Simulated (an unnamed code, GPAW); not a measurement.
# WI2O2 sheet: optical absorption, part 2 of 2

A sheet has no bulk dielectric constant, so the results for WI2O2 are given per area. The cell is first relaxed with the unnamed code.

GPAW 26.7.0; DFT, PBE, plane-wave PAW (GPAW data sets), scalar-relativistic, RPA, optical limit.

So far: Starting point; Relaxation.

## (3) Ground state

First the ground state: is it a metal or has it a gap?

This step: DFT, PBE, plane-wave PAW (GPAW data sets), scalar-relativistic, ground state (GPAW 26.7.0).

The cell differs from the one that the last finished run ended in (c 34.490 → 21.345 Å).

The input, gs.py:

```python
from ase import Atoms
from ase.dft.bandgap import bandgap
from gpaw import GPAW, PW, FermiDirac

atoms = Atoms(['W', 'I', 'I', 'O', 'O'],
              cell=[[3.820506440737, 0.000000000000, 0.000000000000],
                    [0.000000000000, 3.820506440737, 0.000000000000],
                    [0.000000000000, 0.000000000000, 21.345000750000]],
              scaled_positions=[[1.000000000000, 0.000000000000, 0.500000000000],
                                [0.000000000000, 0.000000000000, 0.627547087400],
                                [0.000000000000, 0.000000000000, 0.372452912600],
                                [0.500000000000, 0.000000000000, 0.500000000000],
                                [1.000000000000, 0.500000000000, 0.500000000000]],
              pbc=[True, True, False])
atoms.calc = GPAW(mode=PW(500), xc='PBE', kpts={'size': (6, 6, 1), 'gamma': True},
                  occupations=FermiDirac(0.05), maxiter=150, txt='gs.txt')
print('energy (eV)', atoms.get_potential_energy())
print('Fermi level (eV)', atoms.calc.get_fermi_level())
print('valence electrons', atoms.calc.get_number_of_electrons())
print('gap (eV)', bandgap(atoms.calc, output=None)[0])
print('direct gap (eV)', bandgap(atoms.calc, direct=True, output=None)[0])
atoms.calc.write('gs.gpw')
```

Launch:

```
> OMP_NUM_THREADS=1 python gs.py
```

Numbers of over 12 decimals in the logs are rounded to 6 here.

The program printed:

```text
__  _  _
 | _ |_)|_||  |
 |__||  | ||/\| - 26.7.0

Versions:
  Python: 3.12.14
  ASE:    3.29.0
  Numpy:  2.5.5
  Scipy:  1.18.1
  Libxc:  7.0.0

Input parameters:
  mode=PW(ecut=500.0),
  kpts=MonkhorstPack(size=(6, 6, 1), gamma=True),
  maxiter=150,
  occupations=Occupations(name='fermi-dirac', width=0.05, fixmagmom=False),
  xc=XC(name='PBE')

Diagonalizing LCAO Hamiltonian
Converting LCAO to pw mode
   .--------.
  /|        |
 * |        |
 | |        |
 | |        |
 | |        |
 | |        |
 | |        |
 | |        |
 | |        |
 | |        |
 | |        |
 I |        |
 | |        |
 |O|        |
 W | O      |
 | |        |
 | |        |
 I |        |
 | |        |
 | |        |
 | |        |
 | |        |
 | |        |
 | |        |
 | |        |
 | .--------.
 |/        /
 *--------*

Atoms  # Å, Bohr magnetons
|   | symbol |        x |        y |         z |    initial magnetic moments |
| 0 |      W | 3.820506 | 0.000000 | 10.672500 | ( 0.0000,  0.0000,  0.0000) |
| 1 |      I | 0.000000 | 0.000000 | 13.394993 | ( 0.0000,  0.0000,  0.0000) |
| 2 |      I | 0.000000 | 0.000000 |  7.950008 | ( 0.0000,  0.0000,  0.0000) |
| 3 |      O | 1.910253 | 0.000000 | 10.672500 | ( 0.0000,  0.0000,  0.0000) |
| 4 |      O | 3.820506 | 1.910253 | 10.672500 | ( 0.0000,  0.0000,  0.0000) |

Unit cell  # Å
| periodic |        x |        y |         z |   lengths |    angles |
|      yes | 3.820506 | 0.000000 |  0.000000 |  3.820506 | 90.000000 |
|      yes | 0.000000 | 3.820506 |  0.000000 |  3.820506 | 90.000000 |
|       no | 0.000000 | 0.000000 | 21.345001 | 21.345001 | 90.000000 |

Number of symmetries: 16
Symmetry operations  # r_c * U_cc + t_c -> r_c
|    | kind |            matrix            |
|  0 |  E   |  1, 0, 0,  0, 1, 0,  0, 0, 1 |
|  1 |  σ   |  1, 0, 0,  0, 1, 0,  0, 0,-1 |
|  2 |  σ   |  1, 0, 0,  0,-1, 0,  0, 0, 1 |
|  3 |  C2  |  1, 0, 0,  0,-1, 0,  0, 0,-1 |
|  4 |  σ   |  0, 1, 0,  1, 0, 0,  0, 0, 1 |
|  5 |  C2  |  0, 1, 0,  1, 0, 0,  0, 0,-1 |
|  6 |  C4  |  0, 1, 0, -1, 0, 0,  0, 0, 1 |
|  7 |  S4  |  0, 1, 0, -1, 0, 0,  0, 0,-1 |
|  8 |  C4  |  0,-1, 0,  1, 0, 0,  0, 0, 1 |
|  9 |  S4  |  0,-1, 0,  1, 0, 0,  0, 0,-1 |
| 10 |  σ   |  0,-1, 0, -1, 0, 0,  0, 0, 1 |
| 11 |  C2  |  0,-1, 0, -1, 0, 0,  0, 0,-1 |
| 12 |  σ   | -1, 0, 0,  0, 1, 0,  0, 0, 1 |
| 13 |  C2  | -1, 0, 0,  0, 1, 0,  0, 0,-1 |
| 14 |  C2  | -1, 0, 0,  0,-1, 0,  0, 0, 1 |
| 15 |  i   | -1, 0, 0,  0,-1, 0,  0, 0,-1 |

BZ-sampling:
  Number of BZ points: 36
  Number of IBZ points: 10

  Monkhorst-Pack size: [6, 6, 1]
  Monkhorst-Pack shift: [0.083333, 0.083333, 0.0]

K-points  # in reciprocal-cell coordinates
|   |                                coordinates |     weight |
| 0 | (  0.00000000,   0.00000000,   0.00000000) | 0.02777778 |
| 1 | (  0.16666667,   0.00000000,   0.00000000) | 0.11111111 |
| 2 | (  0.16666667,   0.16666667,   0.00000000) | 0.11111111 |
| 3 | (  0.33333333,   0.00000000,   0.00000000) | 0.11111111 |
| 4 | (  0.33333333,   0.16666667,   0.00000000) | 0.22222222 |
| 5 | (  0.33333333,   0.33333333,   0.00000000) | 0.11111111 |
| 6 | (  0.50000000,   0.00000000,   0.00000000) | 0.05555556 |
| 7 | (  0.50000000,   0.16666667,   0.00000000) | 0.11111111 |
| 8 | (  0.50000000,   0.33333333,   0.00000000) | 0.11111111 |
| 9 | (  0.50000000,   0.50000000,   0.00000000) | 0.02777778 |

Plane wave coefficients: 7946
Cutoff: 500.0 eV

Spin-components: 1 (collinear spins)
Bands:           28
Projectors:      26
Spin-degeneracy: 2
Datatype:        complex128

Parallelization:
  kpt:    1
  domain: 1
  band:   1

Density:
  Valence electrons: 40.0
  Components: 1
  Grid points: [ 20  20 112]
  Charge: 0.0  # |e|

Potential:
  Grid points: [ 20  20 112]

species:
  W:
    name:    Tungsten
    id:
    Z:       74.0
    valence: 14
    core:    60
    charge:  0.0  # [|e|]
    compensation charges:
      type: gauss
      rc: 0.40  # [Å]
      lmax: 2
    cutoffs:
      filter: 2.36  # [Å]
      core: 3.02  # [Å]
    projectors
    | kind |    occ | energy [eV] | rcut [Å] |
    |   5s |  2.000 |     -78.830 |    1.344 |
    |   6s |  2.000 |      -5.697 |    1.344 |
    |   5p |  6.000 |     -43.233 |    1.355 |
    |   6p |  0.000 |      -1.367 |    1.355 |
    |   5d |  4.000 |      -4.494 |    1.228 |
    |    d |        |      22.717 |    1.228 |

    Using partial waves for W as LCAO basis

  I:
    name:    Iodine
    id:
    Z:       53.0
    valence: 7
    core:    46
    charge:  0.0  # [|e|]
    compensation charges:
      type: gauss
      rc: 0.37  # [Å]
      lmax: 2
    cutoffs:
      filter: 2.06  # [Å]
      core: 2.90  # [Å]
    projectors
    | kind |    occ | energy [eV] | rcut [Å] |
    |   5s |  2.000 |     -17.382 |    1.164 |
    |   5p |  5.000 |      -7.088 |    1.164 |
    |    s |        |       9.829 |    1.164 |
    |    p |        |      20.123 |    1.164 |
    |    d |        |       0.000 |    1.164 |

    Using partial waves for I as LCAO basis

  O:
    name:    Oxygen
    id:
    Z:       8.0
    valence: 6
    core:    2
    charge:  0.0  # [|e|]
    compensation charges:
      type: gauss
      rc: 0.21  # [Å]
      lmax: 2
    cutoffs:
      filter: 1.17  # [Å]
      core: 0.83  # [Å]
    projectors
    | kind |    occ | energy [eV] | rcut [Å] |
    |   2s |  2.000 |     -23.961 |    0.688 |
    |   2p |  4.000 |      -9.029 |    0.598 |
    |    s |        |       3.251 |    0.688 |
    |    p |        |      18.182 |    0.598 |
    |    d |        |       0.000 |    0.619 |

    Using partial waves for O as LCAO basis

Reference energy: -829934.967590  # eV

eigensolver:
  PPCG
  Converge bands: occupied
  niter=2

density mixing:
  MSR1-Mixer
  Pratt-step length: 0.05
  Maximum mixing coefficient: 0.75
  Old densities: 10
  SVD Regularization: 0.005
  Good broyden scale: 1.0
  Trust region scale: 1.0
  Backstep threshold: 4.0
  History deletion threshold: 6.0
  Fourier metric: weight=20.0, sigma=0.015

occupation numbers:
  Fermi-Dirac:
    width: 0.0500  # eV

poisson solver:
  ecut: 4000.0  # eV

xc functional:
  name: PBE with 2 nearest neighbor stencil

convergence criteria:
- Maximum [total energy] change in last 3 cyles: 0.0005 eV / valence electron
- Maximum integral of absolute [dens]ity change: 0.0001 electrons / valence electron
- Maximum integral of absolute [eigenst]ate change: 4e-08 eV^2 / valence electron
maximum number of iterations: 150

SCF iterations
|iter     |      energy | eigst |  dens |
|iter:   1||  -34.480149 | -0.25 |       |
|iter:   2||  -33.108636 | -1.61 | -0.95 |
|iter:   3||  -30.803276 | -0.66 | -1.02 |
|iter:   4||  -30.562066 | -1.70 | -1.33 |
|iter:   5||  -30.412382 | -2.29 | -1.45 |
|iter:   6||  -30.392524 | -2.81 | -1.73 |
|iter:   7||  -30.392028 | -3.88 | -2.53 |
|iter:   8||  -30.391784c| -4.51 | -2.83 |
|iter:   9||  -30.391785c| -5.24 | -3.62 |
|iter:  10||  -30.391786c| -5.69 | -4.02c|
|iter:  11||  -30.391786c| -6.12 | -4.97c|
|iter:  12||  -30.391786c| -6.53 | -5.45c|
|iter:  13||  -30.391786c| -6.93 | -6.00c|
|iter:  14||  -30.391786c| -7.35 | -6.53c|
|iter:  15||  -30.391786c| -7.68c| -6.97c|

Converged in 15 steps
Energy contributions relative to reference atoms: (reference = -829934.967590)

Energy contributions:
  Kinetic:          17.907049
  Coulomb:         -23.877204
  Zero:              0.181273
  External:          0.000000
  Xc:              -24.599425
  Entropy:          -0.006958
  Spinorbit:         0.000000
  ----------------------------
  Free energy:     -30.395266
  Extrapolated:    -30.391786

dipole moment: (-62.526951, -62.526951, 0.000213)  # |e|*Ang

Fermi level: -1.545
Eigenvalues  # (at kpt = [0.000, 0.000, 0.000])
| band index |      eig [eV] | occ [0-2] |
|          0 |       -77.224 |     2.000 |
|        ... |               |           |
|         13 |        -4.281 |     2.000 |
|         14 |        -4.281 |     2.000 |
|         15 |        -3.311 |     2.000 |
|         16 |        -3.246 |     2.000 |
|         17 |        -3.246 |     2.000 |
|         18 |        -2.162 |     2.000 |
|         19 |        -1.894 |     1.998 |
|         20 |        -1.894 |     1.998 |
|         21 |        -0.924 |     0.000 |
|         22 |        -0.924 |     0.000 |
|         23 |         0.776 |     0.000 |
|         24 |         2.712 |     0.000 |
|         25 |         3.174 |     0.000 |
|         26 |         3.235 |     0.000 |
|         27 |         3.843 |     0.000 |

No gap
No difference between direct/indirect transitions
vacuum-level: 3.679  # V

--- standard output ---
energy (eV) -30.391786
Fermi level (eV) -1.544732
valence electrons 40.0
gap (eV) 0.0
direct gap (eV) 0.0
```

This step gave:

```
energy       : -30.39 eV
Fermi energy : -1.545 eV
electrons    : 40
```

There are states at the Fermi level within the smearing, so the occupations stay smeared and the carriers get a Drude term.

## (4) Bands for the response

The response needs many more empty bands than the density does.

This step: DFT, PBE, plane-wave PAW (GPAW data sets), scalar-relativistic, bands at fixed density (GPAW 26.7.0).

The input, nscf.py:

```python
from ase.dft.bandgap import bandgap
from gpaw import GPAW, FermiDirac

calc = GPAW('gs.gpw').fixed_density(kpts={'size': (14, 14, 1), 'gamma': True}, nbands=80, convergence={'bands': 74},
                                    occupations=FermiDirac(0.05), txt='nscf.txt')
print('gap (eV)', bandgap(calc, output=None)[0])
print('direct gap (eV)', bandgap(calc, direct=True, output=None)[0])
print('top band over the Fermi level (eV)', min(calc.get_eigenvalues(kpt=k)[73] for k in range(len(calc.get_ibz_k_points()))) - calc.get_fermi_level())
calc.write('full.gpw', mode='all')
```

Launch:

```
> OMP_NUM_THREADS=1 python nscf.py
```

The program printed:

```text
Diagonalizing LCAO Hamiltonian
Converting LCAO to pw mode
convergence criteria:
- Maximum integral of absolute [eigenst]ate change: 4e-08 eV^2 / valence electron
maximum number of iterations: 150

SCF iterations
|iter     |      energy | eigst |  dens |
|iter:   1||             | +3.50 |       |
|iter:   2||             | +2.15 |       |
|iter:   3||             | +1.15 |       |
|iter:   4||             | +0.25 |       |
|iter:   5||             | -0.44 |       |
|iter:   6||             | -1.07 |       |
|iter:   7||             | -1.75 |       |
|iter:   8||             | -2.34 |       |
|iter:   9||             | -2.94 |       |
|iter:  10||             | -3.51 |       |
|iter:  11||             | -4.08 |       |
|iter:  12||             | -4.55 |       |
|iter:  13||             | -4.95 |       |
|iter:  14||             | -5.31 |       |
|iter:  15||             | -5.65 |       |
|iter:  16||             | -5.96 |       |
|iter:  17||             | -6.37 |       |
|iter:  18||             | -6.74 |       |
|iter:  19||             | -7.11 |       |
|iter:  20||             | -7.48c|       |
SCF steps: 20
  __  _  _
 | _ |_)|_||  |
 |__||  | ||/\| - 26.7.0

Versions:
  Python: 3.12.14
  ASE:    3.29.0
  Numpy:  2.5.5
  Scipy:  1.18.1
  Libxc:  7.0.0

Input parameters:
  mode=PW(ecut=500.0),
  convergence={'bands': 74},
  gpts=array([ 20,  20, 112]),
  kpts=MonkhorstPack(size=(14, 14, 1), gamma=True),
  maxiter=150,
  nbands=80,
  occupations=Occupations(name='fermi-dirac', width=0.05, fixmagmom=False),
  parallel={},
  xc=XC(name='PBE')

--- standard output ---
gap (eV) 0.0
direct gap (eV) 0.0
top band over the Fermi level (eV) 18.611576
```

## (5) Dielectric function, RPA

Transitions between filled and empty bands, summed over the zone, give the optical response, so mesh, band count and broadening shape it.

The induced potential is part of this response.

This step: DFT, PBE, plane-wave PAW (GPAW data sets), scalar-relativistic, RPA, optical limit (GPAW 26.7.0).

The input, df.py:

```python
from gpaw.response.df import DielectricFunction

df = DielectricFunction('full.gpw', frequencies={'type': 'nonlinear', 'domega0': 0.03, 'omega2': 8},
                        ecut=30,
                        eta=0.05,
                        nbands=74,
                        truncation='2D',
                        rate=0.2,
                        txt='df.txt')
for direction in ['x', 'y', 'z']:
    df.get_polarizability(xc='RPA', direction=direction, filename=f'df_{direction}.csv')
```

Launch:

```
> OMP_NUM_THREADS=1 python df.py
```

The program printed:

```text
Using integrator: PointIntegrator
NonLinearFrequencyDescriptor(from 0.000 to 96.040 eV, 537 points)
Nonperiodic BCs:  [False False  True]
Using integrator: PointIntegrator
NonLinearFrequencyDescriptor(from 0.000 to 96.040 eV, 537 points)
Nonperiodic BCs:  [False False  True]
Using integrator: PointIntegrator

Calculating chi0 body with:
    Ground state adapter containing:
    Number of spins: 1
    Number of kpoints: 196
    Number of irreducible kpoints: 36
    Number of completely occupied states: 18
    Number of partially occupied states: 23

    Linear response parametrization:
    q_c: [0.0, 0.0, 0.0]
    Number of frequency points: 537
    Planewave cutoff: 30.0
    Number of bands: 74
    Number of planewaves: 123
    Broadening (eta): 0.05

Integrating chi0 body.

Symmetries of q_c:
    Direct symmetries (Uq -> q): 16
    Indirect symmetries (TUq -> q): 0
In total 16 allowed symmetries.

36 groups of equivalent kpoints. 81.632653% reduction.

Integral kind: spectral function

Calculating chi0 optical extensions with:
    Ground state adapter containing:
    Number of spins: 1
    Number of kpoints: 196
    Number of irreducible kpoints: 36
    Number of completely occupied states: 18
    Number of partially occupied states: 23

    Linear response parametrization:
    Number of frequency points: 537
    Planewave cutoff: 30.0
    Number of bands: 74
    Number of planewaves: 123
    Broadening (eta): 0.05
Integrating chi0 head and wings.

Symmetries of q_c:
    Direct symmetries (Uq -> q): 16
    Indirect symmetries (TUq -> q): 0
In total 16 allowed symmetries.

36 groups of equivalent kpoints. 81.632653% reduction.

Integral kind: spectral function wings

Calculating drude chi0 with:
    Number of frequency points:537
    Plasma frequency decay rate: 0.2 eV

    Ground state adapter containing:
    Number of spins: 1
    Number of kpoints: 196
    Number of irreducible kpoints: 36
    Number of completely occupied states: 18
    Number of partially occupied states: 23

Symmetries of q_c:
    Direct symmetries (Uq -> q): 16
    Indirect symmetries (TUq -> q): 0
In total 16 allowed symmetries.

36 groups of equivalent kpoints. 81.632653% reduction.

Integral kind: intraband
Plasma frequency:
[[0.59-0.j 0.  +0.j 0.  +0.j]
 [0.  +0.j 0.59-0.j 0.  +0.j]
 [0.  +0.j 0.  +0.j 0.  +0.j]]
```

Some rows of df_x.csv (energy; Re and Im without local fields; Re and Im with them):

```text
0.000000, 22.075510, -0.000000, 21.755732, -0.000000
0.460735, 5.881883, 2.050430, 5.552540, 2.050674
0.943989, 8.448934, 0.663171, 8.058236, 0.651907
1.451455, 22.100444, 6.541359, 21.096384, 6.113237
1.984998, -4.943970, 16.456171, -4.483563, 16.924176
2.546682, -1.989872, 1.137409, -2.244974, 1.158996
3.138794, -0.079071, 1.795966, -0.228254, 1.715378
3.763875, 0.738132, 0.751786, 0.509048, 0.757032
4.424758, 0.712545, 0.567788, 0.407242, 0.633912
5.124608, 1.012790, 1.155610, 0.616743, 1.329526
5.866977, 0.959459, 0.824401, 0.348968, 1.035790
6.655862, 2.130137, 0.952371, 1.267733, 0.960871
7.495775, 2.103186, 1.684815, 1.103316, 1.144490
8.391833, 0.262945, 2.973861, 0.419559, 1.905417
9.349861, 0.154266, 2.790696, 0.238807, 2.034828
10.376517, -0.210905, 2.640799, 0.077311, 2.183822
11.479449, -1.008313, 1.811826, -0.675843, 1.459489
12.667487, -0.345531, 1.825081, -0.425446, 0.713030
13.950874, -1.281377, 1.123870, -0.469394, 1.161733
```

The absorbance of the free sheet, E ∥ x or y has structure finer than the step of the table below, so its rows give means over 1 eV, whole bins alone (the curve runs from 0.619 to 15.0 eV). Peaks (eV: height): 1.6: 26.4, 1.9: 17.5, 5.4: 7.03, 8.3: 11.3, 10.0: 16.0, 10.4: 15.5, 13.8: 11.9.

Sum at mesh points, not converged in k. Table of absorbance of the free sheet, E ∥ x or y by photon energy; means over each step:

| photon energy (eV) | absorbance of the free sheet, E ∥ x or y (%) |
| --- | --- |
| 2 | 10.8 |
| 3 | 2.87 |
| 4 | 2.75 |
| 5 | 4.63 |
| 6 | 4.03 |
| 7 | 5.22 |
| 8 | 8.51 |
| 9 | 11.2 |
| 10 | 12.9 |
| 11 | 9.95 |
| 12 | 8.20 |
| 13 | 6.56 |
| 14 | 9.49 |

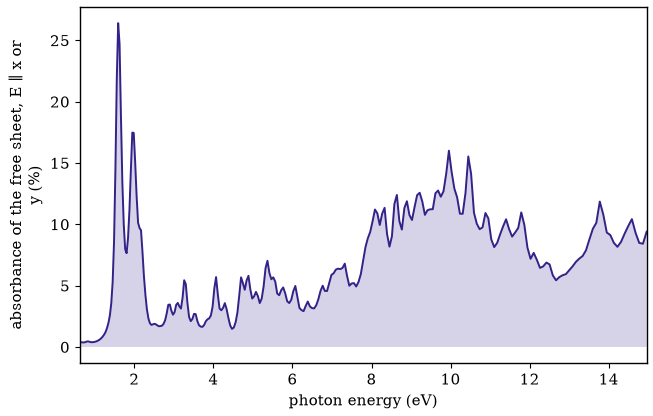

Absorbance of the free sheet, E ∥ x or y against photon energy.

The Im polarisability per area has structure finer than the step of the table below, so its rows give means over 1 eV, whole bins alone (the curve runs from 0.619 to 15.0 eV). Peaks (eV: height): E ∥ x or y 1.6: 36.7, 1.9: 17.3; E ∥ z 2.7: 0.105, 7.6: 0.352, 8.6: 0.247, 10.2: 0.381, 11.0: 0.423, 12.1: 0.440, 14.0: 0.716.

Sum at mesh points, not converged in k. The Im polarisability per area by photon energy; means over each step:

| photon energy (eV) | E ∥ x or y (Å) | E ∥ z (Å) |
| --- | --- | --- |
| 2 | 11.3 | 0.0182 |
| 3 | 1.54 | 0.0179 |
| 4 | 1.11 | 0.0101 |
| 5 | 1.52 | 0.0236 |
| 6 | 1.11 | 0.0237 |
| 7 | 1.23 | 0.223 |
| 8 | 1.83 | 0.204 |
| 9 | 2.21 | 0.175 |
| 10 | 2.34 | 0.337 |
| 11 | 1.59 | 0.357 |
| 12 | 1.18 | 0.380 |
| 13 | 0.848 | 0.481 |
| 14 | 1.18 | 0.648 |

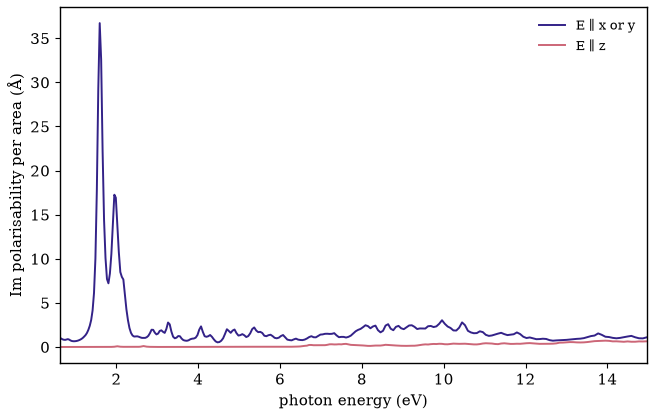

Im polarisability per area against photon energy.

## (6) What came out

At this level (PBE, RPA) the WI2O2 sheet is metallic or nearly so and absorbs 5.5 % of green light at normal incidence. The carriers' damping of 0.2 eV is typed, not computed; it shapes the response at the lowest energies. The run has no spin polarisation; magnetic order or correlation, untested here, could change the spectrum. Spin-orbit coupling is left out although heavy atoms are present. GPAW gives the polarisability directly, with the Coulomb interaction cut off across the sheet. In this version of GPAW the matrix elements of the optical limit are incomplete, which can lower ε − 1 by up to a tenth where first-row anions or d states rule, and shift it by more in d metals. GPAW's carrier term has the form −ωp²/(ω + i·rate)², which damps like twice the rate and fails at low energy, so the curves leave the lowest energies out. The sum runs over mesh points 0.12 Å⁻¹ apart with no interpolation, so peaks are partly noise of the mesh, and the Drude plasma energy, a sum over the Fermi surface, isn't converged.

[Machine, clock and banner lines and Python warnings are left out of the logs.]

[Logs are printed without paths, hosts, clocks, repeated set-up lines and the standing remarks that a program may print on its own settings, such as how far it seeks lower states.]

[Hosts, paths, dates, database ids (printed as entryN), source tags and the programs' standing remarks are cut or masked in the printed files.]
